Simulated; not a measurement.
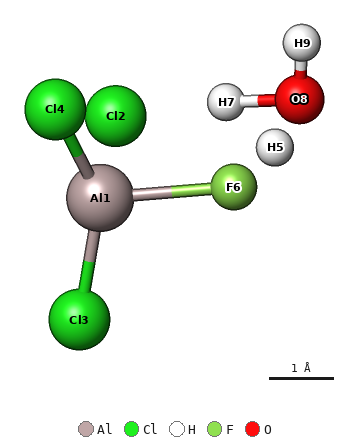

Fig. 1: The input geometry (ball-and-stick view, seen at a tilt; atoms are numbered from 1 in the order of the input). Sticks mark near contacts. Bond lengths as drawn: Al–Cl 2.01 to 2.02 Å, Al–F 2.11 Å and H–O 0.96 to 1.27 Å.

Run report: AlH₃Cl₃OF, geometry relaxation

- system: AlH₃Cl₃OF
- method: RKS PBE0-D4/def2-SVP

The input holds or restrains some coordinates. Forces given for the steps count only the free coordinates. Figures and captions count atoms from 1; the log counts them from 0 in places.

### Log
```
Functional definition: PBE0
  name "PBE0"
  cite "Adamo & Barone, J. Chem. Phys. 110, 6158 (1999) doi:10.1063/1.478522"
  cite "Perdew, Burke & Ernzerhof, Phys. Rev. Lett. 77, 3865 (1996) doi:10.1103/PhysRevLett.77.3865"
  parent pbe
  parameter a = 0.25
  parameter kappa = 0.804
  parameter beta = 0.06672455060314922
  exchange = (1 - a)*pbe_x(kappa = kappa, mu = beta*pi^2/3) + a*exact_x
  correlation = pbe_c(beta = beta)
1134 factors; integrals over basis functions are off by at most 3.7e-4 eV
mean field evaluation 1: about -48941.7928 eV, gradient 4.7e1 eV
mean field evaluation 2: about -48937.6972 eV, gradient 6.8e1 eV
mean field evaluation 4: about -48945.7320 eV, gradient 2.0e0 eV
mean field evaluation 8: about -48945.7580 eV, gradient 3.0e-2 eV
mean field -48945.75801087 eV, -1798.7234302731 hartree, gradient 6.4e-5 eV, S^2 0.000000; 0 other end points of the search recorded, 0 dependent functions left out
the calculation of the forces begins
reference -48945.75803888 eV, -1798.7234313025 hartree; 42, 42 occupied and 73, 73 virtual orbitals, 1134 factors
relax step   1: F+E_penalty+E_count = -48945.97064274 eV  Δ(F+E_penalty+E_count) = +0.000e0 eV  max|allowed force component| = 1.106e0 eV/Å  Δτ_max = 0.0000 Å  (25 SCF iters, accepted)
  distance Al 0 - F 5 held at 2.111818 Å   reaction = +2.7434e0 eV/Å
  distance H 4 - O 7 held at 1.271155 Å   reaction = +2.0187e0 eV/Å
  distance Cl 1 - H 6 held at 1.753030 Å   reaction = +6.8740e-1 eV/Å
  distance Al 0 - Cl 1 held at 2.602957 Å   reaction = +2.1634e0 eV/Å
  distance H 4 - F 5 held at 1.203298 Å   reaction = +1.1055e0 eV/Å
  distance H 6 - O 7 held at 1.269499 Å   reaction = +3.1096e0 eV/Å
these checks for a lower state are left out or cut short: starts, cluster_reference, orbital_swaps, neighbouring_geometries, increment
1134 factors; integrals over basis functions are off by at most 3.7e-4 eV
mean field evaluation 16: about -48945.9113 eV, gradient 2.3e-1 eV
mean field -48945.93015214 eV, -1798.7297563482 hartree, gradient 2.1e-5 eV, S^2 0.000000; 0 other end points of the search recorded, 0 dependent functions left out
the calculation of the forces begins
reference -48945.93018021 eV, -1798.7297573796 hartree; 42, 42 occupied and 73, 73 virtual orbitals, 1134 factors
relax step   2: F+E_penalty+E_count = -48946.13767166 eV  Δ(F+E_penalty+E_count) = -1.670e-1 eV  max|allowed force component| = 2.432e-1 eV/Å  Δτ_max = 0.1311 Å  (29 SCF iters, accepted)
  distance Al 0 - F 5 held at 2.111818 Å   reaction = +2.2810e0 eV/Å
  distance H 4 - O 7 held at 1.271155 Å   reaction = +1.9446e0 eV/Å
  distance Cl 1 - H 6 held at 1.753030 Å   reaction = +6.9120e-1 eV/Å
  distance Al 0 - Cl 1 held at 2.602957 Å   reaction = +1.7396e0 eV/Å
  distance H 4 - F 5 held at 1.203298 Å   reaction = +9.7471e-1 eV/Å
  distance H 6 - O 7 held at 1.269499 Å   reaction = +3.1500e0 eV/Å
these checks for a lower state are left out or cut short: starts, cluster_reference, orbital_swaps, neighbouring_geometries, increment
1134 factors; integrals over basis functions are off by at most 3.7e-4 eV
mean field -48945.94068316 eV, -1798.7301433560 hartree, gradient 1.8e-5 eV, S^2 0.000000; 0 other end points of the search recorded, 0 dependent functions left out
the calculation of the forces begins
reference -48945.94071134 eV, -1798.7301443915 hartree; 42, 42 occupied and 73, 73 virtual orbitals, 1134 factors
relax step   3: F+E_penalty+E_count = -48946.14801043 eV  Δ(F+E_penalty+E_count) = -1.034e-2 eV  max|allowed force component| = 5.320e-2 eV/Å  Δτ_max = 0.0553 Å  (30 SCF iters, accepted)
  distance Al 0 - F 5 held at 2.111818 Å   reaction = +2.3346e0 eV/Å
  distance H 4 - O 7 held at 1.271155 Å   reaction = +1.8992e0 eV/Å
  distance Cl 1 - H 6 held at 1.753030 Å   reaction = +6.5056e-1 eV/Å
  distance Al 0 - Cl 1 held at 2.602957 Å   reaction = +1.7774e0 eV/Å
  distance H 4 - F 5 held at 1.203298 Å   reaction = +9.5418e-1 eV/Å
  distance H 6 - O 7 held at 1.269499 Å   reaction = +3.1304e0 eV/Å
these checks for a lower state are left out or cut short: starts, cluster_reference, orbital_swaps, neighbouring_geometries, increment
1134 factors; integrals over basis functions are off by at most 3.7e-4 eV
mean field evaluation 32: about -48945.9410 eV, gradient 5.8e-4 eV
mean field -48945.94097200 eV, -1798.7301539705 hartree, gradient 1.7e-5 eV, S^2 0.000000; 0 other end points of the search recorded, 0 dependent functions left out
the calculation of the forces begins
reference -48945.94100018 eV, -1798.7301550064 hartree; 42, 42 occupied and 73, 73 virtual orbitals, 1134 factors
relax step   4: F+E_penalty+E_count = -48946.14850209 eV  Δ(F+E_penalty+E_count) = -4.917e-4 eV  max|allowed force component| = 1.344e-2 eV/Å  Δτ_max = 0.0069 Å  (24 SCF iters, accepted)
```

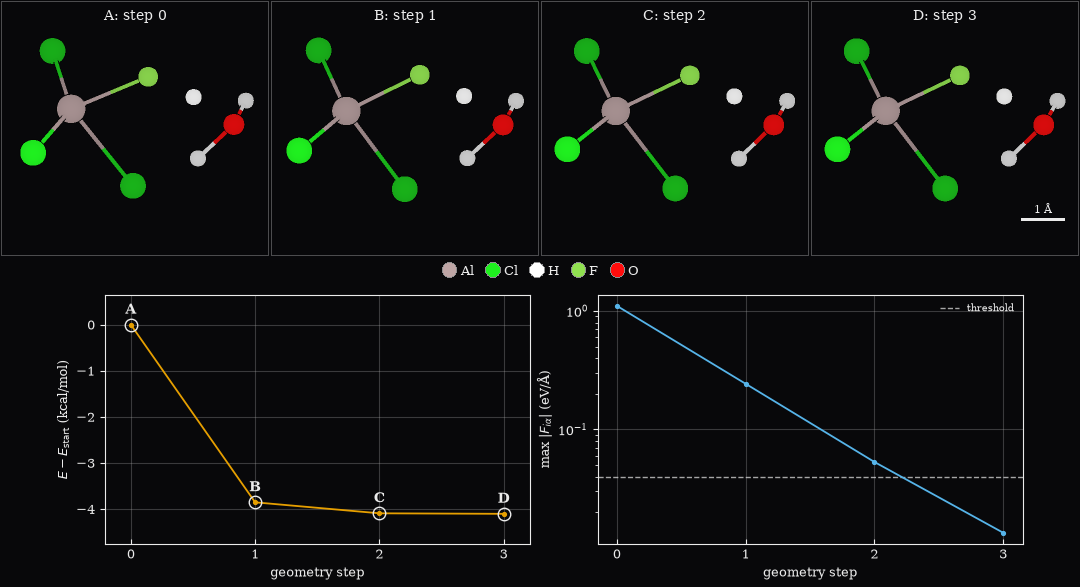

Fig. 2: Frames of the restrained relaxation (ball-and-stick view, seen at a tilt) above the curves, on which the letters mark them (the first geometry is step 0 here and step 1 in the log).

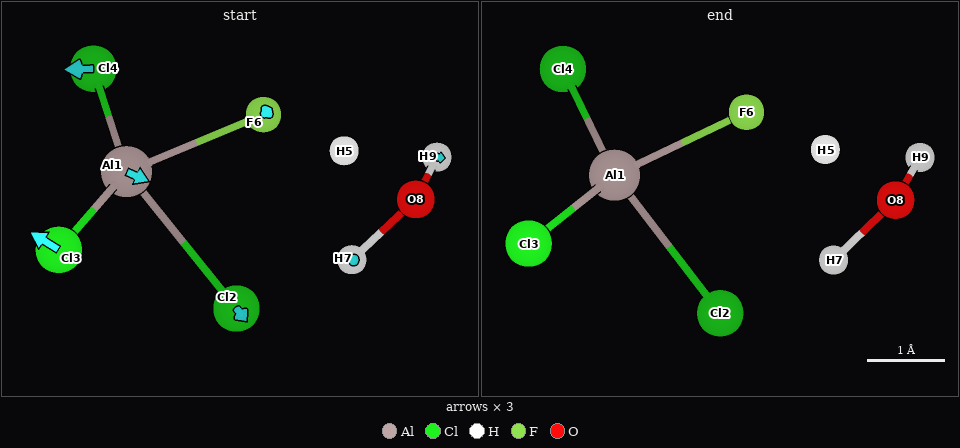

Fig. 3: Before (left) and after (right) the restrained relaxation, at one scale (ball-and-stick view, seen at a tilt). The teal arrows give the displacements, magnified 3 times. After 3 geometry steps the energy has fallen by 4.10 kcal/mol. The largest force component goes from 1.1 to 0.013 eV/Å. The largest move after the best rigid fit is that of Cl3, 0.16 Å. By element the largest moves are Cl 0.16 Å, Al 0.12 Å, F 0.07 Å, H 0.05 Å, O 0.01 Å. Among the contacts that change: Al1–Cl3 2.013 → 2.073 Å, Al1–Cl4 2.018 → 2.076 Å, O8–H9 0.961 → 0.968 Å. Among the angles that change: Cl3–Al1–Cl4 140.5° → 126.4°, Cl2–Al1–Cl3 103.9° → 109.7°, Cl2–Al1–F6 87.5° → 92.2°. (Atoms are counted from 1 in the order of the input.)

```
  distance Al 0 - F 5 held at 2.111818 Å   reaction = +2.3555e0 eV/Å
  distance H 4 - O 7 held at 1.271155 Å   reaction = +1.9058e0 eV/Å
  distance Cl 1 - H 6 held at 1.753030 Å   reaction = +6.5789e-1 eV/Å
  distance Al 0 - Cl 1 held at 2.602957 Å   reaction = +1.8005e0 eV/Å
  distance H 4 - F 5 held at 1.203298 Å   reaction = +9.6163e-1 eV/Å
  distance H 6 - O 7 held at 1.269499 Å   reaction = +3.1326e0 eV/Å
1134 factors; integrals over basis functions are off by at most 3.7e-4 eV
mean field -48945.94097200 eV, -1798.7301539705 hartree, gradient 1.7e-5 eV, S^2 0.000000; 1 other end points of the search recorded, 0 dependent functions left out
the calculation of the forces begins
reference -48945.94100018 eV, -1798.7301550064 hartree; 42, 42 occupied and 73, 73 virtual orbitals, 1134 factors
Total energy: -48946.14853028 eV, -1798.7377815968 hartree
Atom 0 at    -1.091995    -0.377825    -1.162111 Å, force     2.054052     0.319829     2.040288 eV/Å
Atom 1 at     0.932787     1.254179    -1.272570 Å, force    -1.216054    -1.308040     0.682450 eV/Å
Atom 2 at    -0.835381    -1.902607    -2.542390 Å, force     0.000618    -0.008220    -0.006205 eV/Å
Atom 3 at    -2.818567     0.735814    -0.864438 Å, force    -0.004832     0.005137     0.003816 eV/Å
Atom 4 at     0.436723    -0.535141     1.213880 Å, force     0.708545     0.695048     0.019745 eV/Å
Atom 5 at    -0.509046    -1.103267     0.733589 Å, force     0.104410     1.257440    -1.729261 eV/Å
Atom 6 at     1.416822     0.775374     0.342846 Å, force    -0.187971    -1.166273     2.222581 eV/Å
Atom 7 at     1.413620     0.230140     1.489291 Å, force    -1.470147     0.211036    -3.235642 eV/Å
Atom 8 at     1.054936     0.923233     2.061902 Å, force     0.011379    -0.005957     0.002229 eV/Å
Dipole moment:     0.079423     0.231081     0.468547 e Å
```

### Trajectory as extended XYZ (Å, eV, eV/Å), 4 frames, from step=1 to step=4
```
9
Properties=species:S:1:pos:R:3:forces:R:3 step=1 energy=-48945.97064
Al   -1.1905   -0.4063   -1.2143    3.2399   0.7388   2.8936
Cl    0.8632    1.1920   -1.2703   -0.9947  -1.0729   0.5676
Cl   -0.6895   -1.8805   -2.4908   -0.0196  -0.9248  -0.8779
Cl   -2.7449    0.7964   -0.7574   -1.1064   0.5459   0.0491
H     0.4398   -0.5355    1.1920    0.5987   0.8215  -0.0042
F    -0.5189   -1.0526    0.6807   -0.0437   0.8754  -1.4961
H     1.4080    0.7276    0.3299   -0.2718  -0.9690   2.2089
O     1.4079    0.2295    1.4976   -1.2448  -0.2923  -3.5257
H     1.0248    0.9293    2.0326   -0.1576   0.2776   0.1847
9
Properties=species:S:1:pos:R:3:forces:R:3 step=2 energy=-48946.13767
Al   -1.0818   -0.3663   -1.1530    1.8531   0.2211   1.8703
Cl    0.9361    1.2723   -1.2894   -1.2530  -1.3814   0.7467
Cl   -0.7830   -1.9124   -2.5274   -0.0958   0.2432   0.1866
Cl   -2.8087    0.7671   -0.8205    0.2269  -0.1774  -0.0836
H     0.4310   -0.5499    1.2164    0.6921   0.7173   0.0127
F    -0.5216   -1.1114    0.7420    0.1575   1.2823  -1.7386
H     1.3912    0.7516    0.3214   -0.0637  -1.0317   2.2526
O     1.4039    0.2256    1.4768   -1.5239   0.0859  -3.2889
H     1.0328    0.9235    2.0338    0.0068   0.0406   0.0421
9
Properties=species:S:1:pos:R:3:forces:R:3 step=3 energy=-48946.14801
Al   -1.0891   -0.3760   -1.1633    1.9995   0.3001   2.0160
Cl    0.9336    1.2589   -1.2705   -1.2166  -1.3171   0.6704
Cl   -0.8357   -1.9072   -2.5433   -0.0046   0.0532   0.0426
Cl   -2.8199    0.7364   -0.8612    0.0493  -0.0268  -0.0116
H     0.4367   -0.5376    1.2170    0.7110   0.7097  -0.0137
F    -0.5102   -1.1014    0.7336    0.1096   1.2440  -1.7242
H     1.4203    0.7743    0.3424   -0.2054  -1.1774   2.2271
O     1.4136    0.2289    1.4887   -1.4615   0.2193  -3.2186
H     1.0506    0.9236    2.0566    0.0187  -0.0050   0.0120
9
Properties=species:S:1:pos:R:3:forces:R:3 step=4 energy=-48946.14850
Al   -1.0920   -0.3778   -1.1621    2.0541   0.3198   2.0403
Cl    0.9328    1.2542   -1.2726   -1.2161  -1.3080   0.6825
Cl   -0.8354   -1.9026   -2.5424    0.0006  -0.0082  -0.0062
Cl   -2.8186    0.7358   -0.8644   -0.0048   0.0051   0.0038
H     0.4367   -0.5351    1.2139    0.7085   0.6950   0.0197
F    -0.5090   -1.1033    0.7336    0.1044   1.2574  -1.7293
H     1.4168    0.7754    0.3428   -0.1880  -1.1663   2.2226
O     1.4136    0.2301    1.4893   -1.4701   0.2110  -3.2356
H     1.0549    0.9232    2.0619    0.0114  -0.0060   0.0022
```

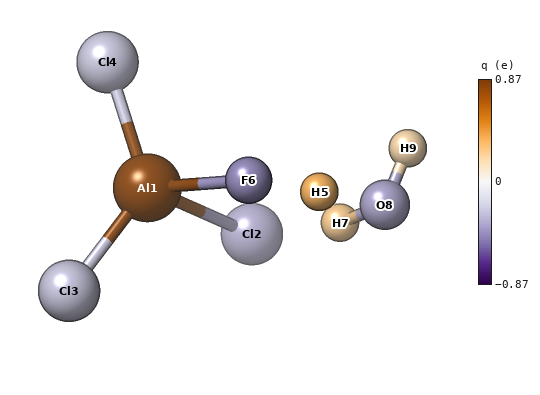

Fig. 4: Mulliken charges, as the colour of each atom (ball-and-stick view, seen at a tilt; atoms are numbered from 1 in the order of the input). By element: Al +0.83, Cl −0.39 to −0.23, H +0.20 to +0.35, F −0.42 and O −0.38 e.

The run was set up as follows.

### Input file
```yaml
crystal:
  periodic: [false, false, false]
  atoms:
    - {symbol: Al, position_ang: [-1.190500, -0.406300, -1.214300]}
    - {symbol: Cl, position_ang: [0.863200, 1.192000, -1.270300]}
    - {symbol: Cl, position_ang: [-0.689500, -1.880500, -2.490800]}
    - {symbol: Cl, position_ang: [-2.744900, 0.796400, -0.757400]}
    - {symbol: H, position_ang: [0.439800, -0.535500, 1.192000]}
    - {symbol: F, position_ang: [-0.518900, -1.052600, 0.680700]}
    - {symbol: H, position_ang: [1.408000, 0.727600, 0.329900]}
    - {symbol: O, position_ang: [1.407900, 0.229500, 1.497600]}
    - {symbol: H, position_ang: [1.024800, 0.929300, 2.032600]}
basis:
  gaussian: {orbitals: def2-SVP}
hamiltonian: {xc: pbe0, dispersion: d4}
relax: {f_tol: 0.04, max_steps: 150, escape_saddle: false, constraints: [{distance: [0, 5]}, {distance: [4, 7]}, {distance: [1, 6]}, {distance: [0, 1]}, {distance: [4, 5]}, {distance: [6, 7]}]}
```

Launched with:
```bash
dft run in.yaml --threads 8 --pin off --events-out ev --progress --plain --max-ram 19148MiB
```

### Key numbers

```json
{"quantity": "outcome", "value": "converged under the restraints of the input"}
{"quantity": "total energy", "value": "−48946.1485 eV"}
{"quantity": "mean-field energy", "value": "−48945.9410 eV"}
{"quantity": "dispersion energy", "value": "−0.2075 eV"}
{"quantity": "SCF solution under orbital rotations", "value": "stable"}
{"quantity": "largest force (length of the vector) at the end, held atoms and coordinates included", "value": "3.560 eV/Å"}
{"quantity": "dipole moment", "value": "2.54 D"}
{"quantity": "hardware", "value": "8 threads of Arm Neoverse V1, 23 GiB of memory available, shared host"}
{"quantity": "wall time", "value": "6 s (CPU time 35 s)"}
{"quantity": "peak memory", "value": "0.3 GiB"}
```
